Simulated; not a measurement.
## EuCoGe3: parallel and opposed starts

Aim: find out whether EuCoGe3 carries moments, and which collinear order costs least.

Method: PBEsol with U = 6 eV on Eu f; plane-wave spin-polarised DFT, collinear, default PAW files, self-consistent single point.

## Step 1: The structure

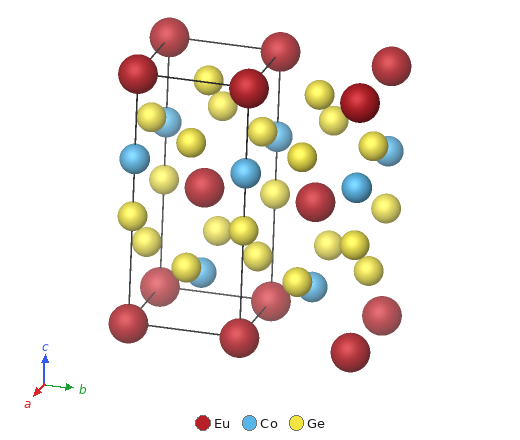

Start, viewed slightly off an axis; europium red, cobalt blue, germanium yellow. 1×2×1 cells are drawn. This picture shows the conventional cell, with its axes. Some periodic images of atoms are drawn too.

As a file:

```cif
data_structure
_symmetry_space_group_name_H-M 'P 1'
_symmetry_Int_Tables_number 1
_cell_length_a 5.7874
_cell_length_b 5.7874
_cell_length_c 5.7874
_cell_angle_alpha 136.505
_cell_angle_beta 136.505
_cell_angle_gamma 63.200
_cell_volume 90.66
loop_
_atom_site_label
_atom_site_type_symbol
_atom_site_fract_x
_atom_site_fract_y
_atom_site_fract_z
_atom_site_occupancy
Eu1 Eu 0.99713 0.99713 0.00000 1
Co2 Co 0.65732 0.65732 0.00000 1
Ge3 Ge 0.42741 0.42741 0.00000 1
Ge4 Ge 0.75062 0.25062 0.50000 1
Ge5 Ge 0.25062 0.75062 0.50000 1
```

## Step 2: Start 1: ferro ++

The first start has every moment pointing the same way.

input.yaml

```yaml
crystal:
  lattice:
    - [-2.1443181821, 2.1443181821, 4.9292683347]
    - [2.1443181821, -2.1443181821, 4.9292683347]
    - [2.1443181821, 2.1443181821, -4.9292683347]
  atoms:
    - { symbol: Eu, position: [0.99712673, 0.99712673, 0.0], spin: 7.0 }
    - { symbol: Co, position: [0.65732027, 0.65732027, 0.0], spin: 2.0 }
    - { symbol: Ge, position: [0.42741127, 0.42741127, 0.0] }
    - { symbol: Ge, position: [0.75062285, 0.25062285, 0.5] }
    - { symbol: Ge, position: [0.25062285, 0.75062285, 0.5] }
magnetization:
  spin_polarized: true
kpoints:
  mp_grid: { grid: [12, 12, 12] }
hamiltonian:
  xc: pbesol
  hubbard: { sites: [{ species: Eu, l: f, u_eff: 6.0 }] }
scf:
  occupations: { method: fermi_dirac, width: 0.05 }
  lower_state_search: "off"
checkpoint:
  write: ground.run
  compress: false
  write_wavefunctions: false
  write_every: 100000
```

On the command line:

```sh
$ dft run input.yaml --threads 8 --pin off --max-ram 15360MiB --backend cpu --events-out ev --progress --plain --runs-dir out
```

Numbers of over 12 decimals in the logs are rounded to 6 here.

Output:

```text
Eu: projections on atomic orbitals take those of the free atom [Kr 4d10] 4f7 5s2 5p6 5d0 6s2, of charge +0.00 (hamiltonian.pseudopotentials.projection_atoms); the dataset's partial waves leave at most 1.0e-3 of an orbital's norm unspanned inside its sphere
Co: projections on atomic orbitals take those of the free atom [Ne] 3s2 3p6 3d7 4s2, of charge +0.00 (hamiltonian.pseudopotentials.projection_atoms); the dataset's partial waves leave at most 1.4e-6 of an orbital's norm unspanned inside its sphere
Ge: projections on atomic orbitals take those of the free atom [Ar] 3d10 4s2 4p2, of charge +0.00 (hamiltonian.pseudopotentials.projection_atoms); the dataset's partial waves leave at most 1.2e-6 of an orbital's norm unspanned inside its sphere
Engine: dft, aarch64-unknown-linux-gnu
Pseudopotentials: kind: paw
Pseudopotential: Eu, paw, valence charge 17, recommended cutoff 420 eV (normal), Eu.paw
Pseudopotential: Co, paw, valence charge 17, recommended cutoff 420 eV (normal), Co.paw
Pseudopotential: Ge, paw, valence charge 14, recommended cutoff 420 eV (normal), Ge.paw
Functional definition: PBEsol
  exchange = pbesol_x
  correlation = pbesol_c
Crystal: 5 atoms, lattice volume = 90.661 Å³
Basis set: ecut = 420 eV, 1753 PW (Γ)
Bands: 51, of which v1, the nominal top of the filled ones, is band 38 counted from 1 (37 counted from 0)
Symmetry: 8 space group operations
Space group: I4mm (ITA 107), of the structure as read, at distance tolerance 4.5e-5 Å
Magnetic group: BNS 107.227 (UNI 887), of the structure as read, at distance tolerance 4.5e-5 Å
k-points: 163 of 1728 (time reversal used)
Non-local potential: Eu, projectors of the file, l = 0: 3, l = 1: 2, l = 2: 2, l = 3: 3
Non-local potential: Co, projectors of the file, l = 0: 3, l = 1: 2, l = 2: 3, l = 3: 1
Non-local potential: Ge, projectors of the file, l = 0: 2, l = 1: 2, l = 2: 3, l = 3: 1
PAW form: soft (Blöchl's): semilocal exchange-correlation on the pseudo side does not see the compensation charge
PAW frozen core: Eu, regenerated for the run's functional, and the local potential with it (the file was generated under x = pbe(κ = 0.804, μ = 0.219515), c = pbe(β = 0.066725))
PAW frozen core: Co, regenerated for the run's functional, and the local potential with it (the file was generated under x = pbe(κ = 0.804, μ = 0.219515), c = pbe(β = 0.066725))
PAW frozen core: Ge, regenerated for the run's functional, and the local potential with it (the file was generated under x = pbe(κ = 0.804, μ = 0.219515), c = pbe(β = 0.066725))
PAW one-centre angular grid: Eu, 590 points (default); XC on 64 Gauss nodes
PAW one-centre angular grid: Co, 590 points (default); XC on 64 Gauss nodes
PAW one-centre angular grid: Ge, 590 points (default); XC on 64 Gauss nodes
Initial density: superposition of atomic densities (chi_scale 0.1, normalization cell)
Starting moments: Σ|m| = 9 μB on 2 of 5 sites
Initial wavefunctions: pseudopotential atomic-orbital guess
Functional: x = pbesol(κ = 0.804, μ = 0.123457), c = pbesol(β = 0.046)
SCF iter   1: F=—  HF=-26519.669730 eV  |F-HF|=—  |Δ(HF+E_count)|=         —  Δρ=2.11e-1 (↑2.11e-1 ↓2.10e-1)  dr2=2.01e1  dr2_m=3.29e1  M=7.549 μB ∫|m|=7.751 μB  β_m=0.30  ethr=3.10e-3  ⟨swp⟩=6.7  Hψ=57572  notcnv=0  defer=10
preconditioner: auto → Kerker (q_TF=auto, 2.649 Å⁻¹)  [metal: Δε(μ)=0.016 eV  Ē_g=18.251 eV  σ=0.050 eV  W_gap=0.08  n_scr=32 (ndim 8)  ℏωp=31.7 eV  f_vac=0.000  D(μ)=1.74/eV (n_scr^D=10)]
spin=Collinear: Kerker preconditioning applied to the charge; magnetization (m = ρ↑ − ρ↓) channel mixes plain (no charge-response kernel on spin).
SCF iter   2: F=—  HF=-26519.989848 eV  |F-HF|=—  |Δ(HF+E_count)|=   3.20e-1  Δρ=1.70e-1 (↑1.70e-1 ↓1.20e-1)  dr2=8.31e0  dr2_m=1.47e1  M=7.734 μB ∫|m|=8.087 μB  β_m=0.30  ethr=3.10e-3  ⟨swp⟩=3.1  Hψ=36935  notcnv=0  defer=1568
SCF iter   3: F=—  HF=-26520.140592 eV  |F-HF|=—  |Δ(HF+E_count)|=   1.51e-1  Δρ=1.04e-1 (↑1.04e-1 ↓9.99e-2)  dr2=3.97e0  dr2_m=8.08e0  M=7.384 μB ∫|m|=7.656 μB  β_m=0.30  ethr=3.10e-3  ⟨swp⟩=2.3  Hψ=34478  notcnv=0  defer=1597
SCF iter   4: F=—  HF=-26520.010018 eV  |F-HF|=—  |Δ(HF+E_count)|=   1.31e-1  Δρ=6.35e-2 (↑6.35e-2 ↓6.32e-2)  dr2=8.72e-1  dr2_m=3.00e0  M=7.365 μB ∫|m|=7.668 μB  β_m=0.30  ethr=3.10e-3  ⟨swp⟩=3.5  Hψ=28499  notcnv=0  defer=1547
SCF iter   5: F=—  HF=-26520.298506 eV  |F-HF|=—  |Δ(HF+E_count)|=   2.88e-1  Δρ=6.10e-2 (↑6.10e-2 ↓5.94e-2)  dr2=1.49e0  dr2_m=2.68e0  M=7.304 μB ∫|m|=7.561 μB  β_m=0.30  ethr=1.15e-3  ⟨swp⟩=3.2  Hψ=32804  notcnv=0  defer=1566
SCF iter   6: F=—  HF=-26520.174936 eV  |F-HF|=—  |Δ(HF+E_count)|=   1.24e-1  Δρ=3.78e-2 (↑3.78e-2 ↓3.33e-2)  dr2=2.08e-1  dr2_m=1.01e0  M=7.269 μB ∫|m|=7.534 μB  β_m=0.30  ethr=1.15e-3  ⟨swp⟩=3.2  Hψ=30317  notcnv=0  defer=1586
SCF iter   7: F=—  HF=-26520.219692 eV  |F-HF|=—  |Δ(HF+E_count)|=   4.48e-2  Δρ=3.07e-2 (↑2.40e-2 ↓3.07e-2)  dr2=8.76e-2  dr2_m=6.08e-1  M=7.190 μB ∫|m|=7.432 μB  β_m=0.30  ethr=2.73e-4  ⟨swp⟩=2.5  Hψ=21878  notcnv=0  defer=1469
SCF iter   8: F=—  HF=-26520.241905 eV  |F-HF|=—  |Δ(HF+E_count)|=   2.22e-2  Δρ=2.18e-2 (↑1.90e-2 ↓2.18e-2)  dr2=1.13e-2  dr2_m=3.44e-1  M=7.158 μB ∫|m|=7.387 μB  β_m=0.30  ethr=1.15e-4  ⟨swp⟩=2.3  Hψ=22548  notcnv=0  defer=1469
SCF iter   9: F=—  HF=-26520.260075 eV  |F-HF|=—  |Δ(HF+E_count)|=   1.82e-2  Δρ=1.76e-2 (↑1.50e-2 ↓1.76e-2)  dr2=1.53e-2  dr2_m=2.18e-1  M=7.132 μB ∫|m|=7.346 μB  β_m=0.30  ethr=1.49e-5  ⟨swp⟩=2.0  Hψ=23813  notcnv=0  defer=1469
Mixer restart at iter 9: flushing history
spin-set hold released at iteration 9 (site moments contracting): the magnetisation degrees of freedom join the quasi-Newton model from the next iteration; the mixer history was flushed
[...]
SCF iter  11: F=—  HF=-26520.394135 eV  |F-HF|=—  |Δ(HF+E_count)|=   1.23e-1  Δρ=3.04e-2 (↑1.78e-2 ↓3.04e-2)  dr2=1.63e0  dr2_m=3.36e-2  M=7.015 μB ∫|m|=7.170 μB  β_m=0.33  ethr=4.49e-6  ⟨swp⟩=3.7  Hψ=38891  notcnv=0  defer=1464  recentre
SCF iter  12: F=—  HF=-26520.289818 eV  |F-HF|=—  |Δ(HF+E_count)|=   1.04e-1  Δρ=6.83e-3 (↑6.83e-3 ↓4.54e-3)  dr2=3.14e-3  dr2_m=2.68e-2  M=7.036 μB ∫|m|=7.196 μB  β_m=0.73  ethr=4.49e-6  ⟨swp⟩=3.1  Hψ=40640  notcnv=0  defer=1459
SCF iter  13: F=—  HF=-26520.298602 eV  |F-HF|=—  |Δ(HF+E_count)|=   8.78e-3  Δρ=2.87e-3 (↑2.87e-3 ↓1.38e-3)  dr2=6.01e-3  dr2_m=2.62e-3  M=6.923 μB ∫|m|=7.189 μB  β_m=0.59  ethr=4.13e-6  ⟨swp⟩=2.6  Hψ=33237  notcnv=0  defer=1459
SCF iter  14: F=—  HF=-26520.297590 eV  |F-HF|=—  |Δ(HF+E_count)|=   1.01e-3  Δρ=1.75e-3 (↑1.75e-3 ↓6.31e-4)  dr2=1.48e-3  dr2_m=1.03e-3  M=6.949 μB ∫|m|=7.182 μB  β_m=0.46  ethr=4.13e-6  ⟨swp⟩=2.4  Hψ=29362  notcnv=0  defer=1459
SCF iter  15: F=—  HF=-26520.296982 eV  |F-HF|=—  |Δ(HF+E_count)|=   6.08e-4  Δρ=5.36e-4 (↑5.36e-4 ↓1.86e-4)  dr2=1.46e-4  dr2_m=9.79e-5  M=6.944 μB ∫|m|=7.183 μB  β_m=0.67  ethr=1.94e-6  ⟨swp⟩=2.1  Hψ=25946  notcnv=0  defer=1454
SCF iter  16: F=—  HF=-26520.296928 eV  |F-HF|=—  |Δ(HF+E_count)|=   5.45e-5  Δρ=1.54e-4 (↑1.47e-4 ↓1.54e-4)  dr2=4.96e-5  dr2_m=1.85e-6  M=6.942 μB ∫|m|=7.184 μB  β_m=0.83  ethr=1.92e-7  ⟨swp⟩=2.0  Hψ=22990  notcnv=0  defer=1454
SCF iter  17: F=—  HF=-26520.296932 eV  |F-HF|=—  |Δ(HF+E_count)|=   4.01e-6  Δρ=1.07e-4 (↑8.91e-5 ↓1.07e-4)  dr2=2.72e-5  dr2_m=8.14e-8  M=6.942 μB ∫|m|=7.184 μB  β_m=0.76  ethr=6.53e-8  ⟨swp⟩=1.6  Hψ=16807  notcnv=0  defer=1454
SCF iter  18: F=—  HF=-26520.296930 eV  |F-HF|=—  |Δ(HF+E_count)|=   1.77e-6  Δρ=1.57e-5 (↑1.57e-5 ↓3.02e-6)  dr2=1.97e-7  dr2_m=6.55e-8  M=6.942 μB ∫|m|=7.184 μB  β_m=0.88  ethr=3.58e-8  ⟨swp⟩=1.4  Hψ=15582  notcnv=0  defer=1454
SCF iter  19: F=—  HF=-26520.296930 eV  |F-HF|=—  |Δ(HF+E_count)|=   3.14e-8  Δρ=1.15e-5 (↑1.15e-5 ↓9.17e-6)  dr2=3.26e-7  dr2_m=1.30e-9  M=6.942 μB ∫|m|=7.185 μB  β_m=0.88  ethr=1.32e-10  ⟨swp⟩=11.8  Hψ=67445  notcnv=0
SCF iter  20: F=-26520.296930 eV  HF=-26520.296930 eV  |F-HF|=1.88e-9  |Δ(HF+E_count)|=   1.72e-8  Δρ=9.67e-7 (↑9.67e-7 ↓8.14e-7)  dr2=2.31e-9  dr2_m=7.04e-11  M=6.942 μB ∫|m|=7.185 μB  ethr=1.32e-10  ⟨swp⟩=1.3  Hψ=34057  notcnv=0
SCF 1 converged in 20 iterations: F = -26520.296930 eV  dr2 = 2.31e-9
  greatest PAW one-centre occupation: 1.001 electrons in one spin orbital (limit 2), on the Co atom at site 1 (counted from 0), in its partial waves of l = 1
SCF converged after 20 iterations
Magnetization: 6.9417 μB (41.4708 up, 34.5292 down)
Absolute magnetization: 7.1832 μB (∫|ρ↑−ρ↓|, with the PAW one-centre terms)
Spin contamination: 0.0932 ħ² per cell (⟨S²⟩ above its minimum at these occupations)
Per-site moments (μB) at R_I (Å): [(6.850872, 1.282641), (-0.070131, 0.934959), (-0.00523288, 0.934959), (-0.00935348, 0.962477), (-0.00935348, 0.962477)]
Free energy (F): -26520.296930 eV
Harris-Foulkes:  -26520.296930 eV  (|F-HF|=1.88e-9)
Internal energy: -26520.281095 eV  (E = F + TS)
E sigma→0 (E₀):  -26520.289013 eV
Entropy (-TS):   -0.015835 eV (-3.167 meV/atom)
Fermi energy:    13.096228 eV
--- Per-component energies (eV) ---
  E_band       = -547.281919
  E_kinetic    = 1148.246623
  E_local      = -11785.295926  (includes V_loc(G=0)·N_el)
  E_nonlocal   = 2193.444997
  E_hartree    = 5087.296115
  E_xc         = -562.447422
  E_vxc        = -606.146930  (∫ρ·V_xc dr)
  E_hubbard    = 0.273310  (on-site DFT+U / exact-exchange correction)
  E_vhub       = -20.274196  (the Hubbard potential's part of the band-sum identity)
  E_paw        = -13708.059895  (= ΣΔE_a)
  E_vpaw       = -1651.846886  (= ΣTr[D̂ρ^β])
  E_aug_tail   = 0.001152  (compensation charges beyond the density's cutoff)
  E_ewald      = -8897.269106
  E_core_change = 3.529059  (= ΣΔE_core)
  E_smearing   = -0.015835  (= −TS)
  E_closure    = -0.000000  (closes the sum)
  Σ components = -26520.296930   (vs F -26520.296930, Δ=0.00e0)
Occupation matrices written to <dir>
```

It took 42 s on 8 threads of Arm Neoverse V2, shared host; peak memory 1.5 GiB; 5.1 min of CPU time.

In the SCF lines HF is the Harris–Foulkes energy and dr2 the Hartree energy of the density residual, in eV; the loop may stop once dr2 is under the threshold and the program's other checks hold. Hψ counts applications of the Hamiltonian.

Site moment by atom:

```
atom  site moment (μB)
 Eu1              6.85
 Co2             -0.07
 Ge3             -0.01
 Ge4             -0.01
 Ge5             -0.01
```

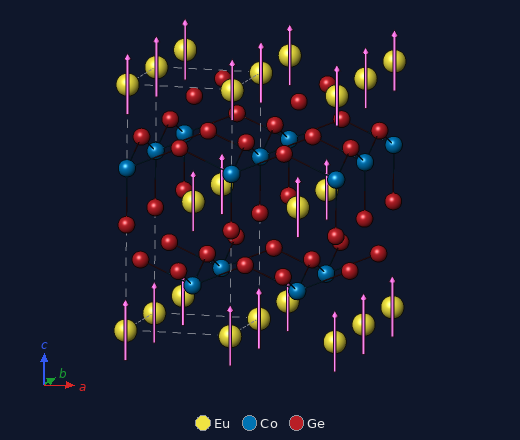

Site moment as arrows, the longest 6.85 μB. Up and down stand for the sign. Arrows give size and sign along the axis of quantisation, drawn up and down the page. 2×2×1 conventional cells are drawn. Some periodic images of atoms are drawn too.

The run ends ferromagnetic, with moments up to 6.85 μB; some typed moments fell under 0.15 μB.

## Step 3: Order 2, typed as antiferro q=(1/2,1/2,1/2) +−−+

Wavevectors q are in fractions of the reciprocal vectors of the first cell as typed.

Opposed moments come next; the k mesh has the same density, so that energies compare.

This order needs a doubled cell of 10 atoms.

input.yaml, the sections that differ from step 2:

```yaml
crystal:
  lattice:
    - [-4.2886363642, 4.2886363642, 9.8585366694]
    - [0.0, 0.0, 9.8585366694]
    - [0.0, 4.2886363642, 0.0]
  atoms:
    - { symbol: Eu, position: [0.0, 0.99712673, 0.0], spin: 7.0 }
    - { symbol: Eu, position: [0.5, 0.99712673, 0.0], spin: -7.0 }
    - { symbol: Co, position: [0.0, 0.65732027, 0.0], spin: -2.0 }
    - { symbol: Co, position: [0.5, 0.65732027, 0.0], spin: 2.0 }
    - { symbol: Ge, position: [0.0, 0.42741127, 0.0] }
    - { symbol: Ge, position: [0.5, 0.42741127, 0.0] }
    - { symbol: Ge, position: [0.0, 0.25062285, 0.5] }
    - { symbol: Ge, position: [0.5, 0.25062285, 0.5] }
    - { symbol: Ge, position: [0.5, 0.75062285, 0.5] }
    - { symbol: Ge, position: [0.0, 0.75062285, 0.5] }
kpoints:
  mp_grid: { grid: [6, 12, 12] }
# magnetization, hamiltonian, scf, checkpoint: as in step 2
```

Output:

```text
basis.fft_grid_basis auto: the FFT boxes are laid along the combinations [[1, -1, -1], [0, 1, 0], [0, 0, 1]] of the cell's own vectors, 4.289, 9.859 and 4.289 Å long. The dense box has 30×72×30 points. Along the cell's own vectors, as sized, it would have 80×72×30, 2.67 times as many. basis.fft_grid_basis: typed keeps the cell's own vectors: state it where this run's energies or levels are differenced outside the engine with another run's, or held beside a run that keeps those vectors.
[...]
Crystal: 10 atoms, lattice volume = 181.322 Å³
Basis set: ecut = 420 eV, 3497 PW (Γ), FFT grids on a1−a2−a3, a2, a3
Bands: 102, of which v1, the nominal top of the filled ones, is band 76 counted from 1 (75 counted from 0)
Symmetry: 8 space group operations
[...]
k-points: 100 of 864 (time reversal used)
[...]
Starting moments: Σ|m| = 18 μB on 4 of 10 sites
Starting magnetic order: antiferromagnet; a translation exchanges its spin sublattices: spin-degenerate at every k-point
[...]
SCF iter   1: F=—  HF=-53039.475896 eV  |F-HF|=—  |Δ(HF+E_count)|=         —  Δρ=2.09e-1 (↑2.09e-1 ↓2.09e-1)  dr2=3.93e1  dr2_m=6.52e1  M=0.000 μB ∫|m|=15.776 μB  β_m=0.30  ethr=3.10e-3  ⟨swp⟩=5.7  Hψ=34879  notcnv=0  defer=365
[...]
SCF iter  20: F=-53040.597320 eV  HF=-53040.597320 eV  |F-HF|=1.78e-9  |Δ(HF+E_count)|=   1.78e-8  Δρ=6.92e-7 (↑6.92e-7 ↓6.92e-7)  dr2=2.23e-9  dr2_m=2.34e-10  M=0.000 μB ∫|m|=14.297 μB  ethr=6.58e-11  ⟨swp⟩=12.4  Hψ=50552  notcnv=0
SCF 1 converged in 20 iterations: F = -53040.597320 eV  dr2 = 2.23e-9
[...]
SCF converged after 20 iterations
Magnetization: 0.0000 μB (76.0000 up, 76.0000 down)
Absolute magnetization: 14.3038 μB (∫|ρ↑−ρ↓|, with the PAW one-centre terms)
[...]
Per-site moments (μB) at R_I (Å): [(6.853774, 1.282641), (-6.853774, 1.282641), (-0.021939, 0.934959), (0.021939, 0.934959), (0.00468972, 0.934959), (-0.00468972, 0.934959), (0.00493096, 0.962477), (-0.00493096, 0.962477), (0.00493096, 0.962477), (-0.00493096, 0.962477)]
Free energy (F): -53040.597320 eV
[...]
Internal energy: -53040.565632 eV  (E = F + TS)
E sigma→0 (E₀):  -53040.581476 eV
Entropy (-TS):   -0.031688 eV (-3.169 meV/atom)
Fermi energy:    13.093644 eV
[...]
Occupation matrices written to <dir>
```

The job ended after 53 s (8 threads; peak memory 3 GiB; 6.8 min of CPU time).

Site moment by atom:

```
atom  site moment (μB)
 Eu1              6.85
 Eu2             -6.85
 Co3             -0.02
 Co4              0.02
 Ge5              0.00
 Ge6              0.00
 Ge7              0.00
 Ge8              0.00
 Ge9              0.00
Ge10              0.00
```

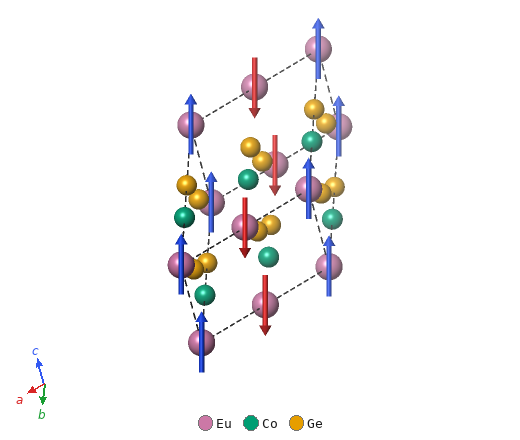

Site moment as arrows, the longest 6.85 μB. Up and down stand for the sign. Arrows give size and sign along the axis of quantisation, drawn up and down the page. The two directions have two colours. Some periodic images of atoms are drawn too.

The run ends antiferromagnetic, with moments up to 6.85 μB; some typed moments fell under 0.15 μB, 0.346 meV an atom below the first run in free energy.

## Step 4: Order 3, typed as antiferro q=(0,0,1/2) +−−+

A self-consistent run from these starting moments shows which magnetic state they lead to.

This order needs a doubled cell of 10 atoms.

This run holds the same structure in another cell (a 11.575 → 5.787 Å, b 9.859 → 5.787 Å, c 4.289 → 11.575 Å, α 90.0 → 136.5°, β 68.3 → 136.5°, γ 31.6 → 63.2°).

input.yaml, the sections that differ from step 3:

```yaml
crystal:
  lattice:
    - [-2.1443181821, 2.1443181821, 4.9292683347]
    - [2.1443181821, -2.1443181821, 4.9292683347]
    - [4.2886363642, 4.2886363642, -9.8585366694]
  atoms:
    - { symbol: Eu, position: [0.99712673, 0.99712673, 0.0], spin: 7.0 }
    - { symbol: Eu, position: [0.99712673, 0.99712673, 0.5], spin: -7.0 }
    - { symbol: Co, position: [0.65732027, 0.65732027, 0.0], spin: -2.0 }
    - { symbol: Co, position: [0.65732027, 0.65732027, 0.5], spin: 2.0 }
    - { symbol: Ge, position: [0.42741127, 0.42741127, 0.0] }
    - { symbol: Ge, position: [0.42741127, 0.42741127, 0.5] }
    - { symbol: Ge, position: [0.75062285, 0.25062285, 0.25] }
    - { symbol: Ge, position: [0.75062285, 0.25062285, 0.75] }
    - { symbol: Ge, position: [0.25062285, 0.75062285, 0.25] }
    - { symbol: Ge, position: [0.25062285, 0.75062285, 0.75] }
kpoints:
  mp_grid: { grid: [12, 12, 6] }
# magnetization, hamiltonian, scf, checkpoint: as in step 3
```

Output:

```text
[...]
Crystal: 10 atoms, lattice volume = 181.322 Å³
Basis set: ecut = 420 eV, 3527 PW (Γ)
Bands: 102, of which v1, the nominal top of the filled ones, is band 76 counted from 1 (75 counted from 0)
Symmetry: 4 space group operations
[...]
k-points: 154 of 864 (time reversal used)
[...]
Starting moments: Σ|m| = 18 μB on 4 of 10 sites
[...]
Free energy (F): -53040.596092 eV
[...]
Internal energy: -53040.564776 eV  (E = F + TS)
E sigma→0 (E₀):  -53040.580434 eV
Entropy (-TS):   -0.031316 eV (-3.132 meV/atom)
Fermi energy:    13.096618 eV
[...]
Occupation matrices written to <dir>
[key lines of the parts left out:]
SCF converged after 20 iterations
Magnetization: 0.0000 μB (76.0000 up, 76.0000 down)
```

It took 69 s on 8 threads; peak memory 4.2 GiB; 9 min of CPU time.

Site moment by atom:

```
atom  site moment (μB)
 Eu1              6.86
 Eu2             -6.86
 Co3             -0.03
 Co4              0.03
 Ge5              0.00
 Ge6              0.00
 Ge7              0.00
 Ge8              0.00
 Ge9              0.00
Ge10              0.00
```

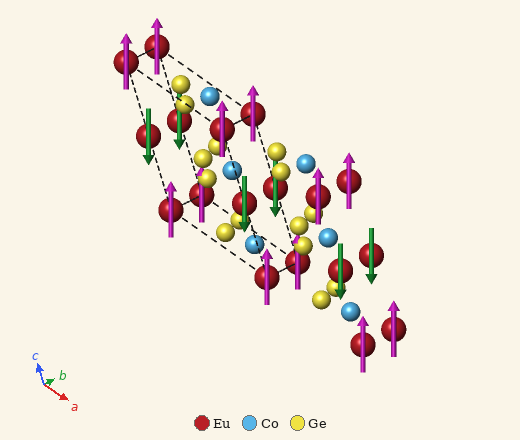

Site moment as arrows, the longest 6.86 μB. Up and down stand for the sign. Arrows give size and sign along the axis of quantisation, drawn up and down the page. The two directions have two colours. 2×1×1 cells are drawn. Some periodic images of atoms are drawn too.

The run ends antiferromagnetic, with moments up to 6.86 μB; some typed moments fell under 0.15 μB, 0.223 meV an atom below the first run in free energy.

(Continued in part 2 of 2.)

[Logs and program files are shortened in this print: banners, set-up blocks, solver, clock and traceback lines can be left out without a mark of their own.]

[Logs are printed without paths, hosts, clocks, repeated set-up lines and the standing remarks that a program may print on its own settings, such as how far it seeks lower states.]

[Hosts, paths, dates, database ids (printed as entryN), source tags and the programs' standing remarks are cut or masked in the printed files.]

[Where a cell is said to come from a database of computed structures, the database is the Materials Project.]
